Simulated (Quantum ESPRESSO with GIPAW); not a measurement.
# Solid-state NMR of CsB3H8 by GIPAW

Wanted: NMR shieldings for each site of CsB3H8.

Method: DFT, PBEsol, plane-wave PAW (pslibrary 1.0.0 recipes), scalar-relativistic, GIPAW; a patched development version of the program, in Quantum ESPRESSO with GIPAW 8.0dev (patched build).

### 1. Set-up

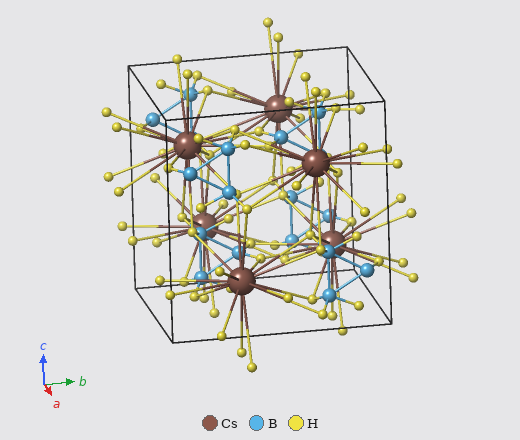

Start, viewed slightly off an axis; caesium brown, boron blue, hydrogen yellow. This picture shows the conventional cell, with its axes. Some periodic images of atoms are drawn too.

The cell is a computed entry of the Materials Project; it need not be the form that is stable at ambient conditions.

This structure had its atoms relaxed beforehand (DFT, PBEsol, plane-wave PAW (pslibrary 1.0.0 recipes), Quantum ESPRESSO with GIPAW), starting from the database entry, since shieldings follow bond lengths closely.

### 2. The SCF step

The shielding is a linear response of the occupied states, which this run provides. It is converged far beyond what an energy needs, since the response uses the wavefunctions themselves. No empty states are asked for: the response is solved without them. The mesh has a spacing of 0.37 Å⁻¹ at most. The PAW files were made with ld1.x from the pslibrary 1.0.0 recipes, with GIPAW reconstruction switched on (the recipe of Cs slightly mended, as the packaged one fails to give a sound file).

Input file scf.in:

```
&control
  calculation = 'scf'
  prefix = 'x'
  outdir = './tmp/'
  pseudo_dir = './'
/
&system
  ibrav = 0
  nat = 24
  ntyp = 3
  ecutwfc = 55
  ecutrho = 330
  nbnd = 26
/
&electrons
  conv_thr = 1.0d-10
  mixing_beta = 0.7
  electron_maxstep = 100
/
ATOMIC_SPECIES
  Cs 132.905 Cs.pbesol-spnd-kjpaw_psl.1.0.0-gipaw.UPF
  B 10.810 B.pbesol-n-kjpaw_psl.1.0.0-gipaw.UPF
  H 1.008 H.pbesol-kjpaw_psl.1.0.0-gipaw.UPF
CELL_PARAMETERS angstrom
  3.74674200 -4.36898300 0.00000000
  3.74674200 4.36898300 0.00000000
  0.00000000 0.00000000 9.12136700
ATOMIC_POSITIONS crystal
  Cs 0.67740122 0.32259878 0.25000000
  Cs 0.32259878 0.67740122 0.75000000
  B 0.27908337 0.72091663 0.15183074
  B 0.72091663 0.27908337 0.84816926
  B 0.27908337 0.72091663 0.34816926
  B 0.72091663 0.27908337 0.65183074
  B 0.10413947 0.89586053 0.25000000
  B 0.89586053 0.10413947 0.75000000
  H 0.52712356 0.19741896 0.89504452
  H 0.19741896 0.52712356 0.10495548
  H 0.52712356 0.19741896 0.60495548
  H 0.19741896 0.52712356 0.39504452
  H 0.80258104 0.47287644 0.89504452
  H 0.47287644 0.80258104 0.10495548
  H 0.80258104 0.47287644 0.60495548
  H 0.47287644 0.80258104 0.39504452
  H 0.89168869 0.83735806 0.25000000
  H 0.83735806 0.89168869 0.75000000
  H 0.16264194 0.10831131 0.25000000
  H 0.10831131 0.16264194 0.75000000
  H 0.14623907 0.85376093 0.40572006
  H 0.85376093 0.14623907 0.59427994
  H 0.14623907 0.85376093 0.09427994
  H 0.85376093 0.14623907 0.90572006
K_POINTS automatic
  3 3 2 0 0 0
```

Run with:

```console
mpirun -np 4 pw.x -nk 4 -in scf.in > scf.out
```

The program printed:

```text
using ibrav=0 with symmetry is DISCOURAGED, use correct ibrav instead

     bravais-lattice index     =            0
     lattice parameter (alat)  =      10.8764  a.u.
     unit-cell volume          =    2015.2117 (a.u.)^3
     number of atoms/cell      =           24
     number of atomic types    =            3
     number of electrons       =        52.00
     number of Kohn-Sham states=           26
     kinetic-energy cutoff     =      55.0000  Ry
     charge density cutoff     =     330.0000  Ry
     scf convergence threshold =      1.0E-10
     mixing beta               =       0.7000
     number of iterations used =            8  plain     mixing
     Exchange-correlation= SLA-PW-PSX-PSC
                           (   1   4  10   8   0   0   0)
[...]
Cs                9.00   132.90500     Cs( 1.00)
     B                 3.00    10.81000     B ( 1.00)
     H                 1.00     1.00800     H ( 1.00)

      8 Sym. Ops., with inversion, found ( 4 have fractional translation)
[...]
number of k points=     8
[...]
Dense  grid:   203973 G-vectors     FFT dimensions: (  64,  64, 100)

     Smooth grid:   111055 G-vectors     FFT dimensions: (  54,  54,  90)

     Initial potential from superposition of free atoms

     starting charge      51.9201, renormalised to      52.0000
     Starting wfcs are   50 randomized atomic wfcs

     Self-consistent Calculation

     iteration #  1     ecut=    55.00 Ry     beta= 0.70
     Davidson diagonalization with overlap
     ethr =  1.00E-02,  avg # of iterations =  2.0

     total energy              =    -904.39062658 Ry
     estimated scf accuracy    <       2.22880557 Ry

     iteration #  2     ecut=    55.00 Ry     beta= 0.70
     Davidson diagonalization with overlap
     ethr =  4.29E-03,  avg # of iterations =  2.0

     total energy              =    -904.82868539 Ry
     estimated scf accuracy    <       0.54015555 Ry

     iteration #  3     ecut=    55.00 Ry     beta= 0.70
     Davidson diagonalization with overlap
     ethr =  1.04E-03,  avg # of iterations =  2.0

     total energy              =    -904.94384793 Ry
     estimated scf accuracy    <       0.01226073 Ry

[...]
total energy              =    -904.94547434 Ry
[...]
iteration # 10     ecut=    55.00 Ry     beta= 0.70
     Davidson diagonalization with overlap
     ethr =  8.43E-12,  avg # of iterations =  3.2

     total energy              =    -904.94547434 Ry
     estimated scf accuracy    <          9.4E-10 Ry

     iteration # 11     ecut=    55.00 Ry     beta= 0.70
     Davidson diagonalization with overlap
     ethr =  1.82E-12,  avg # of iterations =  2.4

     End of self-consistent calculation
     [one-electron energies left out]

!    total energy              =    -904.94547434 Ry
     total all-electron energy =    -31450.922387 Ry
     estimated scf accuracy    <          9.6E-12 Ry

     The total energy is the sum of the following terms:
     one-electron contribution =     -36.76124789 Ry
     hartree contribution      =      34.53585711 Ry
     xc contribution           =     -70.56363537 Ry
     ewald contribution        =     -88.82782134 Ry
     one-center paw contrib.   =    -743.32862686 Ry

     convergence has been achieved in  11 iterations
[...]
JOB DONE.
```

It took 29 s on 4 MPI ranks of Arm Neoverse V2, shared host; peak memory 1.5 GiB.

It converged in 11 cycles to an estimated accuracy of 1e-11 Ry, on 8 irreducible k-points.

### 3. GIPAW: job nmr

A uniform field breaks periodicity, so gipaw.x applies it as a wave of small q and takes the limit. It solves for the first-order states, builds the induced current and gets the field at each nucleus by Biot–Savart; the PAW spheres add what the smooth waves miss near the nuclei. pawproj makes the reconstruction use the PAW data sets' own projectors.

Input file nmr.in:

```
&inputgipaw
  job = 'nmr'
  prefix = 'x'
  tmp_dir = './tmp/'
  restart_mode = 'from_scratch'
  verbosity = 'low'
  q_gipaw = 0.01
  spline_ps = .true.
  conv_threshold = 1.0d-11
  use_nmr_macroscopic_shape = .false.
  pawproj(1) = .true.
  pawproj(2) = .true.
  pawproj(3) = .true.
/
```

Run with:

```console
mpirun -np 4 gipaw.x -in nmr.in > nmr.out
```

The program printed:

```text
[banner, memory and clock lines left out]
[a note of our patched build left out]

     Parallelizing q-star over 1 images

     IMPORTANT: XC functional enforced from input :
     Exchange-correlation= PBESOL
                           (   1   4  10   8   0   0   0)
     Any further DFT definition will be discarded
     Please, verify this is what you really want

[...]
projs nearly linearly dependent: l=0  n1,n2= 1, 2  s=  0.99599683
[...]
projs nearly linearly dependent: l=0  n1,n2= 1, 2  s=  0.99970544
[...]
alpha_pv=     38.3687 eV

     spline_ps is .false., expect some extrapolation errors

     q-space interpolation up to    66.00 Rydberg

     GIPAW job: nmr
     NMR macroscopic correction: no
[...]
Computing the magnetic susceptibility     isolve=0    ethr=  0.1000E-10
     Starting from scratch
     k-point #    1 of     8      pool #  1    cpu time:       1.2
[...]
End of magnetic susceptibility calculation

     f-sum rule (1st term):
           -55.5669          0.0000          0.0000
             0.0000        -55.5596          0.0000
             0.0000          0.0000        -55.5944

     f-sum rule (2nd term):
             0.2699         -0.0000          0.0000
             0.0000          0.2695          0.0000
             0.0000          0.0000          0.2686

     f-sum rule (should be   -55.3078):
           -55.2969          0.0000          0.0000
             0.0000        -55.2901          0.0000
             0.0000          0.0000        -55.3257

[... susceptibilities left out ...]
     Contributions to the NMR chemical shifts: -------------------------------

     Macroscopic shape contribution in ppm:                    0.00
             0.0000          0.0000          0.0000
             0.0000          0.0000          0.0000
             0.0000          0.0000          0.0000

     Core contribution in ppm:

     Atom  1  Cs  pos: (  0.650982 -0.269328  0.396200)  core sigma:        5983.18
     Atom  2  Cs  pos: (  0.650982  0.269328  1.188601)  core sigma:        5983.18
     Atom  3  B   pos: (  0.650982  0.335393  0.240622)  core sigma:         164.77
     Atom  4  B   pos: (  0.650982 -0.335393  1.344180)  core sigma:         164.77
     Atom  5  B   pos: (  0.650982  0.335393  0.551779)  core sigma:         164.77
     Atom  6  B   pos: (  0.650982 -0.335393  1.033022)  core sigma:         164.77
     Atom  7  B   pos: (  0.650982  0.600990  0.396200)  core sigma:         164.77
     Atom  8  B   pos: (  0.650982 -0.600990  1.188601)  core sigma:         164.77
     Atom  9  H   pos: (  0.471664 -0.250277  1.418468)  core sigma:           0.00
     Atom 10  H   pos: (  0.471664  0.250277  0.166334)  core sigma:           0.00
     Atom 11  H   pos: (  0.471664 -0.250277  0.958734)  core sigma:           0.00
     Atom 12  H   pos: (  0.471664  0.250277  0.626067)  core sigma:           0.00
     Atom 13  H   pos: (  0.830299 -0.250277  1.418468)  core sigma:           0.00
     Atom 14  H   pos: (  0.830299  0.250277  0.166334)  core sigma:           0.00
     Atom 15  H   pos: (  0.830299 -0.250277  0.958734)  core sigma:           0.00
     Atom 16  H   pos: (  0.830299  0.250277  0.626067)  core sigma:           0.00
     Atom 17  H   pos: (  1.125578 -0.041242  0.396200)  core sigma:           0.00
     Atom 18  H   pos: (  1.125578  0.041242  1.188601)  core sigma:           0.00
[...]
Atom 23  H   pos: (  0.650982  0.537075  0.149415)  core sigma:           0.00
     Atom 24  H   pos: (  0.650982 -0.537075  1.435386)  core sigma:           0.00

     Bare contribution in ppm:

     Atom  1  Cs  pos: (  0.650982 -0.269328  0.396200)  bare sigma:         100.78
[...]
Atom  2  Cs  pos: (  0.650982  0.269328  1.188601)  bare sigma:         100.78
[...]
Atom  3  B   pos: (  0.650982  0.335393  0.240622)  bare sigma:          -4.98
[...]
Atom  4  B   pos: (  0.650982 -0.335393  1.344180)  bare sigma:          -4.98
[...]
Atom  5  B   pos: (  0.650982  0.335393  0.551779)  bare sigma:          -4.98
[...]
Atom  6  B   pos: (  0.650982 -0.335393  1.033022)  bare sigma:          -4.98
[...]
Atom  7  B   pos: (  0.650982  0.600990  0.396200)  bare sigma:         -29.06
[...]
Atom  8  B   pos: (  0.650982 -0.600990  1.188601)  bare sigma:         -29.06
[...]
Atom  9  H   pos: (  0.471664 -0.250277  1.418468)  bare sigma:          22.46
[...]
Atom 10  H   pos: (  0.471664  0.250277  0.166334)  bare sigma:          22.46
[...]
Atom 11  H   pos: (  0.471664 -0.250277  0.958734)  bare sigma:          22.46
[...]
Atom 12  H   pos: (  0.471664  0.250277  0.626067)  bare sigma:          22.46
[...]
Atom 13  H   pos: (  0.830299 -0.250277  1.418468)  bare sigma:          22.46
[...]
Atom 14  H   pos: (  0.830299  0.250277  0.166334)  bare sigma:          22.46
[...]
Atom 15  H   pos: (  0.830299 -0.250277  0.958734)  bare sigma:          22.46
[...]
Paramagnetic US L_R Q_R contribution in ppm:

     Atom  1  Cs  pos: (  0.650982 -0.269328  0.396200)  para_lq sigma:        2615.12
[...]
Atom  2  Cs  pos: (  0.650982  0.269328  1.188601)  para_lq sigma:        2615.12
[...]
Atom  3  B   pos: (  0.650982  0.335393  0.240622)  para_lq sigma:          -2.82
[...]
Atom  4  B   pos: (  0.650982 -0.335393  1.344180)  para_lq sigma:          -2.82
[...]
Atom  5  B   pos: (  0.650982  0.335393  0.551779)  para_lq sigma:          -2.82
[...]
Atom  6  B   pos: (  0.650982 -0.335393  1.033022)  para_lq sigma:          -2.82
[...]
Atom  7  B   pos: (  0.650982  0.600990  0.396200)  para_lq sigma:          -2.73
[...]
Atom  8  B   pos: (  0.650982 -0.600990  1.188601)  para_lq sigma:          -2.73
[...]
Atom  9  H   pos: (  0.471664 -0.250277  1.418468)  para_lq sigma:           0.00
[...]
Atom 10  H   pos: (  0.471664  0.250277  0.166334)  para_lq sigma:           0.00
[...]
Atom 11  H   pos: (  0.471664 -0.250277  0.958734)  para_lq sigma:           0.00
[...]
Atom 12  H   pos: (  0.471664  0.250277  0.626067)  para_lq sigma:           0.00
[...]
Atom 13  H   pos: (  0.830299 -0.250277  1.418468)  para_lq sigma:           0.00
[...]
Atom 14  H   pos: (  0.830299  0.250277  0.166334)  para_lq sigma:           0.00
[...]
Atom 15  H   pos: (  0.830299 -0.250277  0.958734)  para_lq sigma:           0.00
[...]
Atom 16  H   pos: (  0.830299  0.250277  0.626067)  para_lq sigma:           0.00
[...]
Atom 17  H   pos: (  1.125578 -0.041242  0.396200)  para_lq sigma:           0.00
[...]
Atom 18  H   pos: (  1.125578  0.041242  1.188601)  para_lq sigma:           0.00
[...]
Atom 23  H   pos: (  0.650982  0.537075  0.149415)  para_lq sigma:           0.00
[...]
Atom 24  H   pos: (  0.650982 -0.537075  1.435386)  para_lq sigma:           0.00
[...]
Total NMR chemical shifts in ppm: ---------------------------------------
     (adopting the Simpson convention for anisotropy and asymmetry)-----------

     Atom  1  Cs  pos: (  0.650982 -0.269328  0.396200)  Total sigma:        5668.53
          5521.5359         -0.0000         -0.0000
             0.0000       5742.1634         -0.0000
            -0.0000         -0.0000       5741.9007

     Cs      1    anisotropy:   -220.50    eta:    0.0018
[...]
Atom  2  Cs  pos: (  0.650982  0.269328  1.188601)  Total sigma:        5668.53
[... its tensor is left out ...]
     Atom  3  B   pos: (  0.650982  0.335393  0.240622)  Total sigma:         139.57
           151.0340         -0.0000          0.0000
             0.0000        138.7781          2.1272
            -0.0000         -3.8618        128.9054

     B       3    anisotropy:     17.19    eta:    0.8746
[...]
Atom  4  B   pos: (  0.650982 -0.335393  1.344180)  Total sigma:         139.57
[... its tensor is left out ...]
     Atom  5  B   pos: (  0.650982  0.335393  0.551779)  Total sigma:         139.57
[... its tensor is left out ...]
     Atom  6  B   pos: (  0.650982 -0.335393  1.033022)  Total sigma:         139.57
[... its tensor is left out ...]
     Atom  7  B   pos: (  0.650982  0.600990  0.396200)  Total sigma:         106.05
            78.4656          0.0000          0.0000
             0.0000        120.5589         -0.0000
             0.0000         -0.0000        119.1138

     B       7    anisotropy:    -41.37    eta:    0.0524
[...]
Atom  8  B   pos: (  0.650982 -0.600990  1.188601)  Total sigma:         106.05
[... its tensor is left out ...]
     Atom  9  H   pos: (  0.471664 -0.250277  1.418468)  Total sigma:          23.50
            25.5534         -2.3301         -3.5674
             0.0703         21.7119          0.7230
            -0.5853          0.3590         23.2235

     H       9    anisotropy:      5.35    eta:    0.1742
[...]
Atom 10  H   pos: (  0.471664  0.250277  0.166334)  Total sigma:          23.50
[... its tensor is left out ...]
     Atom 11  H   pos: (  0.471664 -0.250277  0.958734)  Total sigma:          23.50
[... its tensor is left out ...]
     Atom 12  H   pos: (  0.471664  0.250277  0.626067)  Total sigma:          23.50
[... its tensor is left out ...]
     Atom 13  H   pos: (  0.830299 -0.250277  1.418468)  Total sigma:          23.50
[... its tensor is left out ...]
     Atom 14  H   pos: (  0.830299  0.250277  0.166334)  Total sigma:          23.50
[... its tensor is left out ...]
     Atom 15  H   pos: (  0.830299 -0.250277  0.958734)  Total sigma:          23.50
[... its tensor is left out ...]
     Atom 16  H   pos: (  0.830299  0.250277  0.626067)  Total sigma:          23.50
[... its tensor is left out ...]
     Atom 17  H   pos: (  1.125578 -0.041242  0.396200)  Total sigma:          20.96
            20.1813         -4.2293         -0.0000
            -1.3566         24.1102          0.0000
            -0.0000          0.0000         18.5828

     H      17    anisotropy:      6.90    eta:    0.0322
[...]
Atom 18  H   pos: (  1.125578  0.041242  1.188601)  Total sigma:          20.96
[... its tensor is left out ...]
     Atom 19  H   pos: (  0.176386 -0.041242  0.396200)  Total sigma:          20.96
[... its tensor is left out ...]
     Atom 20  H   pos: (  0.176386  0.041242  1.188601)  Total sigma:          20.96
[... its tensor is left out ...]
     Atom 21  H   pos: (  0.650982  0.537075  0.642986)  Total sigma:          24.47
            23.2122         -0.0000         -0.0000
            -0.0000         22.7300          1.2441
            -0.0000          1.1333         27.4605

     H      21    anisotropy:      4.91    eta:    0.2333
[...]
Atom 22  H   pos: (  0.650982 -0.537075  0.941816)  Total sigma:          24.47
[... its tensor is left out ...]
     Atom 23  H   pos: (  0.650982  0.537075  0.149415)  Total sigma:          24.47
[... its tensor is left out ...]
     Atom 24  H   pos: (  0.650982 -0.537075  1.435386)  Total sigma:          24.47
[... its tensor is left out ...]
```

Elapsed: 5.7 min, on 4 MPI ranks; peak memory 0.85 GiB.

(Continued in part 2 of 2.)

[Banner, clock, file and message-heading lines were taken out of the pw.x and gipaw.x logs.]

[Logs are printed without paths, hosts, clocks, repeated set-up lines and the standing remarks that a program may print on its own settings, such as how far it seeks lower states.]

[Hosts, paths, dates, database ids (printed as entryN), source tags and the programs' standing remarks are cut or masked in the printed files.]

[Where no reference line passes its bar on scatter, no shift is given, so a measured shift of this compound may stand uncompared.]
